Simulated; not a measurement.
# SnO (model structure) sheet: optical absorption

Wanted: the polarisability per area and the absorbance of a SnO (model structure) sheet. The cell was made here by substitution or stacking, whether or not such a phase is known.

Calculated with an electronic-structure code; DFT, PBE, plane-wave PAW, default files, scalar-relativistic, independent-particle optical response without local fields.

**1. Set-up**

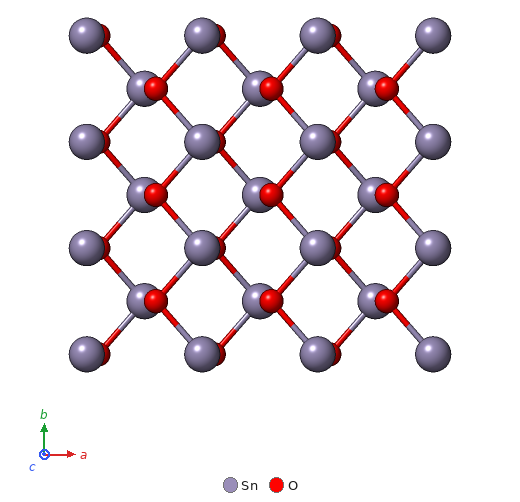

The starting structure, seen from above (tin purple, oxygen red). 3×3×1 cells are drawn. Some periodic images of atoms are drawn too.

The cell holds 4 atoms: 2 Sn and 2 O. Cell: a = 3.711 Å, b = 3.413 Å, c = 28.809 Å, α = 90.0°, β = 90.0°, γ = 90.0°. All S replaced by O in a single layer of SnS. Vacuum lies along c. The height across the vacuum is the one that the program set for its solve, not the one typed.

**2. Relaxation**

Spectra hang on bond lengths, so the cell is first brought to its minimum.

This step: DFT, PBE, plane-wave PAW, default files, scalar-relativistic, relaxation.

input.yaml

```yaml
crystal:
  lattice:
    - [3.71054344, 0.0, 0.0]
    - [0.0, 3.41346025, 0.0]
    - [0.0, 0.0, 18.92544]
  atoms:
    - { symbol: Sn, position: [0.0, 0.0, 0.56617041] }
    - { symbol: Sn, position: [0.5, 0.5, 0.43382959] }
    - { symbol: O, position: [0.0991, 0.0, 0.4489282] }
    - { symbol: O, position: [0.5991, 0.5, 0.5510718] }
  periodic: [true, true, false]
kpoints:
  mp_grid: { grid: [7, 8, 1] }
scf:
  occupations: { method: fermi_dirac, width: 0.05 }
hamiltonian:
  xc: pbe
  pseudopotentials: { kind: paw }
output:
  forces: true
  stress: true
relax:
  f_tol: 0.02
  max_steps: 50
  cell: {}
```

Command:

```bash
$ dft run input.yaml --threads 4 --pin off --max-ram 8192MiB --backend cpu --events-out ev --progress --plain --runs-dir out
```

Numbers of over 12 decimals in the logs are rounded to 6 here.

What it wrote:

```text
Warning: crystal.periodic: the lattice vector that does not repeat stood 0.000° off the slab's normal, 18.925 Å along it as the deck builds it. The run solves the slab on a vector along the normal, 28.809 Å long, with every atom where it was (on the deck's vector they left 16.42 Å outside them, and the widest stretch free of ions among them is 1.93 Å). A fractional position that the run reports is one of the run's ce [...]
crystal.periodic: the lattice vector that does not repeat stood 0.000° off the slab's normal, 18.925 Å along it as the deck builds it. The run solves the slab on a vector along the normal, 28.809 Å long, with every atom where it was (on the deck's vector they left 16.42 Å outside them, and the widest stretch free of ions among them is 1.93 Å). A fractional position that the run reports is one of the run's cell, which [...]
Engine: dft, aarch64-unknown-linux-gnu
Pseudopotentials: kind: paw
Pseudopotential: Sn, paw, valence charge 14, recommended cutoff 420 eV (normal), Sn.paw
Pseudopotential: O, paw, valence charge 6, recommended cutoff 420 eV (normal), O.paw
Functional definition: PBE
  parameter kappa = 0.804
  parameter beta = 0.066725
  exchange = pbe_x(kappa = kappa, mu = beta*pi^2/3)
  correlation = pbe_c(beta = beta)
Crystal: 4 atoms, lattice volume = 364.892 Å³
Basis set: ecut = 420 eV, 7147 PW (Γ), exchange–correlation on 50×48×400 points (8 copies of the dense FFT grid, shifted against one another)
Bands: 24, of which v1, the nominal top of the filled ones, is band 20 counted from 1 (19 counted from 0)
Symmetry: 4 space group operations
Space group: Pmn21 (ITA 31), of the structure as read, at distance tolerance 7.1e-5 Å
k-points: 20 of 56 (time reversal used)
Non-local potential: Sn, projectors of the file, l = 0: 2, l = 1: 2, l = 2: 2, l = 3: 2
Non-local potential: O, projectors of the file, l = 0: 2, l = 1: 2, l = 2: 1
PAW form: soft (Blöchl's): semilocal exchange-correlation on the pseudo side does not see the compensation charge
PAW one-centre angular grid: Sn, 590 points (default); XC on 64 Gauss nodes
PAW one-centre angular grid: O, 110 points (default); XC on 64 Gauss nodes
Initial density: superposition of atomic densities (neutral atoms: chi_scale 0, normalization atom), corrected by the library's trained network
Initial wavefunctions: pseudopotential atomic-orbital guess
Functional: x = pbe(κ = 0.804, μ = 0.219515), c = pbe(β = 0.066725)
SCF iter   1: F=—  HF=-13182.552418 eV  |F-HF|=—  |Δ(HF+E_count)|=         —  Δρ=1.24e-3  dr2=9.26e-3  ethr=1.77e-3  ⟨swp⟩=10.7  Hψ=3186  notcnv=0
preconditioner: auto → Resta (q_TF=auto, 1.887 Å⁻¹)  ε∞=1.5  [insulator: Δε(μ)=1.639 eV  Ē_g=17.378 eV  σ=0.050 eV  W_gap=1.00  n_scr=36 (ndim 8)  ℏωp=12.3 eV  f_vac=0.769  D(μ)=0.00/eV (n_scr^D=0)  ε∞_Penn≈1.5  vacuum switching on, ρ_ref=2.2e-2 e/Å³]
SCF iter   2: F=—  HF=-13182.551878 eV  |F-HF|=—  |Δ(HF+E_count)|=   5.39e-4  Δρ=1.11e-3  dr2=5.41e-3  ethr=2.31e-5  ⟨swp⟩=3.0  Hψ=1272  notcnv=0
SCF iter   3: F=—  HF=-13182.550951 eV  |F-HF|=—  |Δ(HF+E_count)|=   9.27e-4  Δρ=3.46e-4  dr2=3.21e-4  ethr=1.35e-5  ⟨swp⟩=3.8  Hψ=1004  notcnv=0
SCF iter   4: F=—  HF=-13182.551090 eV  |F-HF|=—  |Δ(HF+E_count)|=   1.39e-4  Δρ=1.21e-4  dr2=4.33e-5  ethr=8.03e-7  ⟨swp⟩=2.5  Hψ=922  notcnv=0
SCF iter   5: F=—  HF=-13182.551022 eV  |F-HF|=—  |Δ(HF+E_count)|=   6.82e-5  Δρ=4.03e-5  dr2=4.05e-6  ethr=1.08e-7  ⟨swp⟩=3.4  Hψ=1120  notcnv=0
SCF iter   6: F=—  HF=-13182.551035 eV  |F-HF|=—  |Δ(HF+E_count)|=   1.32e-5  Δρ=1.17e-5  dr2=4.79e-7  ethr=1.01e-8  ⟨swp⟩=3.5  Hψ=1020  notcnv=0
SCF iter   7: F=-13182.551035 eV  HF=-13182.551035 eV  |F-HF|=2.62e-8  |Δ(HF+E_count)|=   4.73e-8  Δρ=2.39e-6  dr2=1.69e-8  ethr=2.50e-10  ⟨swp⟩=7.2  Hψ=2314  notcnv=0
SCF 1 converged in 7 iterations: F = -13182.551035 eV  dr2 = 1.69e-8
  greatest PAW one-centre occupation: 0.993 electrons in one spin orbital (limit 2), on the Sn atom at site 1 (counted from 0), in its partial waves of l = 2
relax step   1: F+E_penalty+E_count = -13182.55103526 eV  Δ(F+E_penalty+E_count) = +0.000e0 eV  max|allowed force component| = 1.247e0 eV/Å  Δτ_max = 0.0000 Å  P = +0.749 N/m  Ω = 364.892 Å³  fix = [c, alpha, beta]  reactions: c +0.000 N/m  (7 SCF iters, dr2 threshold 1.00e-7 eV, accepted)
Crystal: 4 atoms, lattice volume = 366.941 Å³
Basis set: ecut = 420 eV, 7199 PW (Γ), exchange–correlation on 50×48×400 points (8 copies of the dense FFT grid, shifted against one another)
Initial density: handed on by an earlier stage of this run
Initial wavefunctions: those handed on with the density
iter 1 solved again at ethr=1.34e-3 eV; its pass at ethr=3.10e-3 eV (dr2=5.34e-1 eV) is discarded
SCF iter   1: F=—  HF=-13183.012734 eV  |F-HF|=—  |Δ(HF+E_count)|=         —  Δρ=9.78e-3  dr2=5.38e-1  ethr=1.34e-3  ⟨swp⟩=1.4  Hψ=3892  notcnv=0
preconditioner: auto → Resta (q_TF=auto, 1.886 Å⁻¹)  ε∞=1.5  [insulator: Δε(μ)=2.442 eV  Ē_g=17.195 eV  σ=0.050 eV  W_gap=1.00  n_scr=40 (ndim 8)  ℏωp=12.3 eV  f_vac=0.758  D(μ)=0.00/eV (n_scr^D=0)  ε∞_Penn≈1.5  vacuum switching on, ρ_ref=2.1e-2 e/Å³]
SCF iter   2: F=—  HF=-13182.911002 eV  |F-HF|=—  |Δ(HF+E_count)|=   1.02e-1  Δρ=8.46e-3  dr2=2.82e-1  ethr=1.34e-3  ⟨swp⟩=4.3  Hψ=1005  notcnv=0
SCF iter   3: F=—  HF=-13182.867032 eV  |F-HF|=—  |Δ(HF+E_count)|=   4.40e-2  Δρ=3.82e-3  dr2=5.11e-2  ethr=7.06e-4  ⟨swp⟩=3.2  Hψ=945  notcnv=0
SCF iter   4: F=—  HF=-13182.857132 eV  |F-HF|=—  |Δ(HF+E_count)|=   9.90e-3  Δρ=1.19e-3  dr2=5.64e-3  ethr=1.28e-4  ⟨swp⟩=2.9  Hψ=814  notcnv=0
SCF iter   5: F=—  HF=-13182.856022 eV  |F-HF|=—  |Δ(HF+E_count)|=   1.11e-3  Δρ=3.60e-4  dr2=2.89e-4  ethr=1.41e-5  ⟨swp⟩=2.6  Hψ=771  notcnv=0
SCF iter   6: F=—  HF=-13182.855910 eV  |F-HF|=—  |Δ(HF+E_count)|=   1.12e-4  Δρ=7.00e-5  dr2=1.52e-5  ethr=7.21e-7  ⟨swp⟩=2.5  Hψ=935  notcnv=0
SCF iter   7: F=—  HF=-13182.855908 eV  |F-HF|=—  |Δ(HF+E_count)|=   2.10e-6  Δρ=1.96e-5  dr2=8.10e-7  ethr=3.81e-8  ⟨swp⟩=2.9  Hψ=1004  notcnv=0
SCF iter   8: F=-13182.855908 eV  HF=-13182.855908 eV  |F-HF|=2.71e-8  |Δ(HF+E_count)|=   3.54e-7  Δρ=4.23e-6  dr2=4.89e-8  ethr=1.00e-9  ⟨swp⟩=7.0  Hψ=2242  notcnv=0
SCF 2 converged in 8 iterations: F = -13182.855908 eV  dr2 = 4.89e-8
relax step   2: F+E_penalty+E_count = -13182.85590811 eV  Δ(F+E_penalty+E_count) = -3.049e-1 eV  max|allowed force component| = 9.468e-1 eV/Å  Δτ_max = 0.1976 Å  P = -2.573 N/m  Ω = 366.941 Å³  energy of the carried Pulay correction = -1.072e-3 eV  fix = [c, alpha, beta]  reactions: c -0.000 N/m  (8 SCF iters, dr2 threshold 4.00e-7 eV, accepted)
Crystal: 4 atoms, lattice volume = 362.677 Å³
[...]
relax step  21: F+E_penalty+E_count = -13183.11429960 eV  Δ(F+E_penalty+E_count) = +3.708e-3 eV  max|allowed force component| = 7.266e-2 eV/Å  Δτ_max = 0.0855 Å  P = -0.039 N/m  Ω = 465.589 Å³  energy of the carried Pulay correction = -1.238e-2 eV  fix = [c, alpha, beta]  reactions: c -0.000 N/m  (8 SCF iters, dr2 threshold 8.01e-8 eV, accepted)
relax step  22: F+E_penalty+E_count = -13183.11445918 eV  Δ(F+E_penalty+E_count) = -1.596e-4 eV  max|allowed force component| = 1.452e-2 eV/Å  Δτ_max = 0.0413 Å  P = +0.025 N/m  Ω = 468.196 Å³  energy of the carried Pulay correction = -1.406e-2 eV  fix = [c, alpha, beta]  reactions: c +0.000 N/m  (6 SCF iters, dr2 threshold 3.30e-7 eV, accepted)
relax step  23: F+E_penalty+E_count = -13183.10908528 eV  Δ(F+E_penalty+E_count) = +5.374e-3 eV  max|allowed force component| = 5.503e-2 eV/Å  Δτ_max = 0.0688 Å  P = -0.143 N/m  Ω = 476.528 Å³  energy of the carried Pulay correction = -1.988e-2 eV  fix = [c, alpha, beta]  reactions: c -0.000 N/m  (10 SCF iters, accepted)
relax step  24: F+E_penalty+E_count = -13183.11120471 eV  Δ(F+E_penalty+E_count) = -2.119e-3 eV  max|allowed force component| = 8.843e-3 eV/Å  Δτ_max = 0.0094 Å  P = -0.031 N/m  Ω = 474.274 Å³  energy of the carried Pulay correction = -1.824e-2 eV  fix = [c, alpha, beta]  reactions: c -0.000 N/m  (5 SCF iters, dr2 threshold 1.89e-7 eV, accepted)
relax step  25: F+E_penalty+E_count = -13183.11015751 eV  Δ(F+E_penalty+E_count) = +1.047e-3 eV  max|allowed force component| = 1.055e-2 eV/Å  Δτ_max = 0.0241 Å  P = -0.003 N/m  Ω = 475.979 Å³  energy of the carried Pulay correction = -1.948e-2 eV  fix = [c, alpha, beta]  reactions: c -0.000 N/m  (9 SCF iters, accepted)
relax step  26: F+E_penalty+E_count = -13183.10654100 eV  Δ(F+E_penalty+E_count) = +3.617e-3 eV  max|allowed force component| = 8.742e-2 eV/Å  Δτ_max = 0.0905 Å  P = -0.163 N/m  Ω = 480.886 Å³  energy of the carried Pulay correction = -2.321e-2 eV  fix = [c, alpha, beta]  reactions: c -0.000 N/m  (10 SCF iters, accepted)
relax step  27: F+E_penalty+E_count = -13183.10849995 eV  Δ(F+E_penalty+E_count) = -1.959e-3 eV  max|allowed force component| = 1.352e-2 eV/Å  Δτ_max = 0.0265 Å  P = -0.016 N/m  Ω = 478.804 Å³  energy of the carried Pulay correction = -2.159e-2 eV  fix = [c, alpha, beta]  reactions: c -0.000 N/m  (6 SCF iters, dr2 threshold 4.00e-7 eV, accepted)
relax step  28: F+E_penalty+E_count = -13183.14008824 eV  Δ(F+E_penalty+E_count) = -3.159e-2 eV  max|allowed force component| = 1.159e-2 eV/Å  Δτ_max = 0.0000 Å  P = +0.125 N/m  Ω = 478.804 Å³  fix = [c, alpha, beta]  reactions: c +0.000 N/m  stress off target by 3.09e-1 N/m on what of the cell is left free  SCF on the basis re-selected at this cell (its energy is not comparable with the rows above)  (8 SCF iters)
relax step  29: F+E_penalty+E_count = -13183.13588275 eV  Δ(F+E_penalty+E_count) = +4.205e-3 eV  max|allowed force component| = 1.166e-1 eV/Å  Δτ_max = 0.1518 Å  P = -0.471 N/m  Ω = 491.390 Å³  energy of the carried Pulay correction = -5.145e-3 eV  fix = [c, alpha, beta]  reactions: c -0.000 N/m  (8 SCF iters, dr2 threshold 1.53e-7 eV, accepted)
relax step  30: F+E_penalty+E_count = -13183.14163782 eV  Δ(F+E_penalty+E_count) = -5.755e-3 eV  max|allowed force component| = 2.272e-3 eV/Å  Δτ_max = 0.0042 Å  P = -0.033 N/m  Ω = 486.474 Å³  energy of the carried Pulay correction = -3.160e-3 eV  fix = [c, alpha, beta]  reactions: c -0.000 N/m  (5 SCF iters, dr2 threshold 4.00e-7 eV, accepted)
iter 1 solved again at ethr=2.72e-7 eV; its pass at ethr=3.10e-3 eV (dr2=1.09e-4 eV) is discarded
SCF iter   1: F=—  HF=-13183.144768 eV  |F-HF|=—  |Δ(HF+E_count)|=         —  Δρ=6.57e-5  dr2=2.50e-6  ethr=2.72e-7  ⟨swp⟩=5.2  Hψ=4893  notcnv=0
preconditioner: auto → Resta (q_TF=auto, 1.799 Å⁻¹)  ε∞=1.4  [insulator: Δε(μ)=2.730 eV  Ē_g=17.335 eV  σ=0.050 eV  W_gap=1.00  n_scr=38 (ndim 8)  ℏωp=10.6 eV  f_vac=0.786  D(μ)=0.00/eV (n_scr^D=0)  ε∞_Penn≈1.4  vacuum switching on, ρ_ref=2.2e-2 e/Å³]
SCF iter   2: F=—  HF=-13183.145114 eV  |F-HF|=—  |Δ(HF+E_count)|=   3.46e-4  Δρ=3.32e-5  dr2=1.27e-6  ethr=6.26e-9  ⟨swp⟩=3.1  Hψ=904  notcnv=0
SCF iter   3: F=—  HF=-13183.145282 eV  |F-HF|=—  |Δ(HF+E_count)|=   1.68e-4  Δρ=1.85e-5  dr2=6.92e-7  ethr=3.18e-9  ⟨swp⟩=2.2  Hψ=688  notcnv=0
SCF iter   4: F=—  HF=-13183.145354 eV  |F-HF|=—  |Δ(HF+E_count)|=   7.14e-5  Δρ=1.73e-6  dr2=5.29e-9  ethr=1.73e-9  ⟨swp⟩=2.3  Hψ=691  notcnv=0
SCF iter   5: F=—  HF=-13183.145355 eV  |F-HF|=—  |Δ(HF+E_count)|=   9.66e-7  Δρ=4.76e-7  dr2=4.91e-10  ethr=1.32e-11  ⟨swp⟩=3.0  Hψ=993  notcnv=0
SCF iter   6: F=—  HF=-13183.145355 eV  |F-HF|=—  |Δ(HF+E_count)|=   3.96e-8  Δρ=9.18e-8  dr2=2.65e-11  ethr=1.23e-12  ⟨swp⟩=2.2  Hψ=907  notcnv=0
SCF iter   7: F=-13183.145355 eV  HF=-13183.145355 eV  |F-HF|=9.61e-9  |Δ(HF+E_count)|=   1.29e-8  Δρ=2.49e-8  dr2=1.86e-12  ethr=1.00e-12  ⟨swp⟩=9.2  Hψ=3029  notcnv=0
SCF 31 converged in 7 iterations: F = -13183.145355 eV  dr2 = 1.86e-12
relax step  31: F+E_penalty+E_count = -13183.14535457 eV  Δ(F+E_penalty+E_count) = -3.717e-3 eV  max|allowed force component| = 1.731e-3 eV/Å  Δτ_max = 0.0000 Å  P = +0.006 N/m  Ω = 486.474 Å³  fix = [c, alpha, beta]  reactions: c +0.000 N/m  stress off target by 3.41e-2 N/m on what of the cell is left free  SCF on the basis re-selected at this cell (its energy is not comparable with the rows above)  (7 SCF iters)
basis re-selected at this cell: Δ(F+E_penalty+E_count) = -3.717e-3 eV, ΔP = +0.039 N/m vs the last step (what re-selecting the basis moved, of the pressure what is left beyond the Pulay correction that the steps carried, after the strain that the cell walked since its last selection, with what the two solves' SCF thresholds leave and, on support functions, any second-order correction that the steps lacked; it is no m [...]
SCF converged after 7 iterations
Free energy (F): -13183.145355 eV
Harris-Foulkes:  -13183.145355 eV  (|F-HF|=9.61e-9)
Internal energy: -13183.145355 eV  (E = F + TS)
E sigma→0 (E₀):  -13183.145355 eV
Fermi energy:    -3.851032 eV
--- Per-component energies (eV) ---
  E_band       = -736.202350
  E_kinetic    = 720.531969
  E_local      = -54107.780056  (includes V_loc(G=0)·N_el)
  E_nonlocal   = 31.737146
  E_hartree    = 26888.869759
  E_xc         = -911.557335
  E_vxc        = -378.397519  (∫ρ·V_xc dr)
  E_paw        = -8587.707333  (= ΣΔE_a)
  E_vpaw       = -780.038141  (= ΣTr[D̂ρ^β])
  E_aug_tail   = 0.004803  (compensation charges beyond the density's cutoff)
  E_ewald      = 22782.755691
  E_smearing   = -0.000000  (= −TS)
  E_closure    = -0.000000  (closes the sum)
  Σ components = -13183.145355   (vs F -13183.145355, Δ=0.00e0)
--- Forces (eV/Å), atoms counted from 1 ---
  atom   1  Sn     0.00173111     0.00000000    -0.00096933
  atom   2  Sn     0.00173111     0.00000000     0.00096933
  atom   3  O     -0.00173108     0.00000000     0.00063337
  atom   4  O     -0.00173108     0.00000000    -0.00063337
  max |Σ_I F_I| component: 6.30e-8 eV/Å
--- 2D stress c σ (N/m, compression-positive) ---
        0.034126       0.000000       0.000000
        0.000000      -0.022557       0.000000
        0.000000       0.000000       0.000000
  P = ½ c Tr σ = 0.0058 N/m
--- Relaxed structure (26 steps of the walk, 26 accepted, 5 SCFs on fresh bases) ---
  F+E_penalty+E_count = -13183.14535457 eV   max|allowed force component| = 1.731e-3 eV/Å   (the final SCF, on the basis selected at the relaxed cell)
  cell:  # Å, volume = 486.4737 Å³
    - [5.015185, 2.8045182240621667e-18, 0]
    - [2.5799755839098327e-18, 3.366984, 0]
    - [0, 0, 28.809216]
  atoms:
    - { symbol: Sn, position: [-0.122676, 0, 0.369008] }
    - { symbol: Sn, position: [0.377324, 0.500000, 0.287915] }
    - { symbol: O, position: [0.221776, 0, 0.326278] }
    - { symbol: O, position: [0.721776, 0.500000, 0.330645] }
```

The job ended after 2.2 min (4 threads of Arm Neoverse V1, shared host; peak memory 0.75 GiB).

With the open boundary the program solves in a cell lengthened to 28.8 Å along the normal; volumes below are of that cell.

Relaxation path (22 of 31):

| step | energy less that of the first step (eV) | largest force component (eV/Å) | volume (Å³) |
| --- | --- | --- | --- |
| 1 | 0.0000 | 1.2474 | 364.89 |
| 2 | -0.3049 | 0.9468 | 366.94 |
| 4 | -0.4516 | 0.2026 | 361.86 |
| 5 | -0.4846 | 0.0871 | 374.28 |
| 7 | -0.4979 | 0.0562 | 389.51 |
| 8 | -0.4980 | 0.0092 | 390.43 |
| 10 | -0.5277 | 0.0046 | 398.95 |
| 11 | -0.5245 | 0.0626 | 414.24 |
| 12 | -0.5243 | 0.0052 | 415.72 |
| 14 | -0.5491 | 0.0083 | 423.25 |
| 15 | -0.5449 | 0.0452 | 438.93 |
| 17 | -0.5433 | 0.0363 | 441.98 |
| 18 | -0.5429 | 0.0085 | 442.60 |
| 20 | -0.5670 | 0.0054 | 449.38 |
| 21 | -0.5633 | 0.0727 | 465.59 |
| 22 | -0.5634 | 0.0145 | 468.20 |
| 24 | -0.5602 | 0.0088 | 474.27 |
| 25 | -0.5591 | 0.0105 | 475.98 |
| 27 | -0.5575 | 0.0135 | 478.80 |
| 28* | -0.5891 | 0.0116 | 478.80 |
| 30 | -0.5906 | 0.0023 | 486.47 |
| 31* | -0.5943 | 0.0017 | 486.47 |

Relaxation steps marked * repeat the geometry before them on a plane-wave basis chosen anew for their cell, so energy and pressure can jump there. Other such steps can lie between the rows shown.

Forces are held to the 4 operations that the run works with; a distortion that breaks them can't arise in this run.

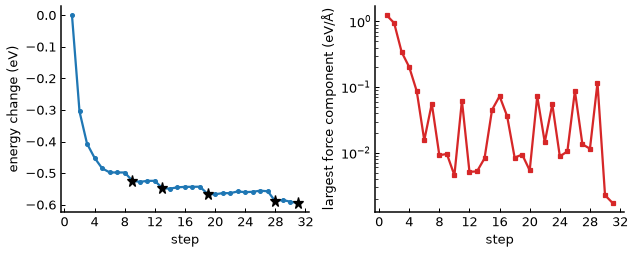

Energy and largest force along the relaxation. Stars mark steps on a basis chosen anew.

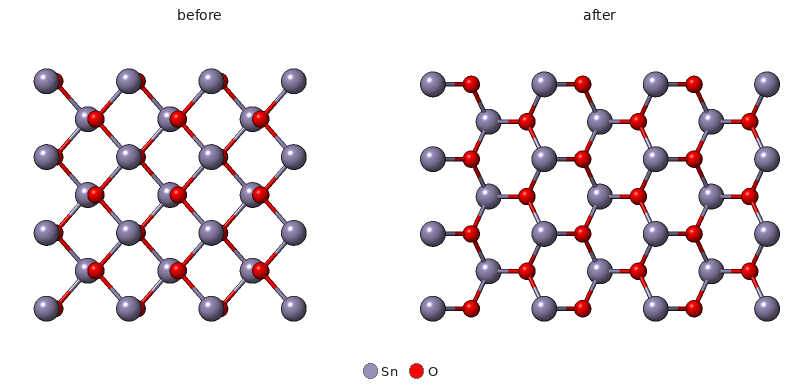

Before and after, at one scale.

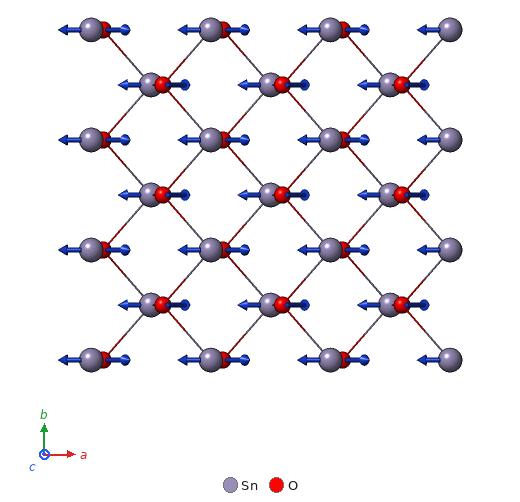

Displacements in the relaxation, exaggerated, measured against the changing cell; the longest in the cell stands for 1.09 Å. 3×3×1 cells are drawn. Some periodic images of atoms are drawn too.

| cell as run | before | after | change |
| --- | --- | --- | --- |
| a (Å) | 3.711 | 5.015 | +35.2 % |
| b (Å) | 3.413 | 3.367 | -1.4 % |

The atoms that moved most (Å, along periodic axes as changes of fractional coordinates times the final cell, across vacuum about the mean position):

```
atom      dx     dy      dz  length
  O3   0.615  0.000   0.904   1.093
  O4   0.615  0.000  -0.904   1.093
 Sn2  -0.615  0.000   0.084   0.621
 Sn1  -0.615  0.000  -0.084   0.621
```

Final coordinates:

```cif
data_structure
_symmetry_space_group_name_H-M 'P 1'
_symmetry_Int_Tables_number 1
_cell_length_a 5.0152
_cell_length_b 3.3670
_cell_length_c 28.8092
_cell_angle_alpha 90.000
_cell_angle_beta 90.000
_cell_angle_gamma 90.000
_cell_volume 486.47
loop_
_atom_site_label
_atom_site_type_symbol
_atom_site_fract_x
_atom_site_fract_y
_atom_site_fract_z
_atom_site_occupancy
Sn1 Sn 0.87732 0.00000 0.36901 1
Sn2 Sn 0.37732 0.50000 0.28791 1
O3 O 0.22178 0.00000 0.32628 1
O4 O 0.72178 0.50000 0.33064 1
```

The relaxation ends with a largest force component of 0.0017 eV/Å.

(Part 1 of 2 ends here.)

[Logs are printed without paths, hosts, clocks, repeated set-up lines and the standing remarks that a program may print on its own settings, such as how far it seeks lower states.]

[Hosts, paths, dates, database ids (printed as entryN), source tags and the programs' standing remarks are cut or masked in the printed files.]
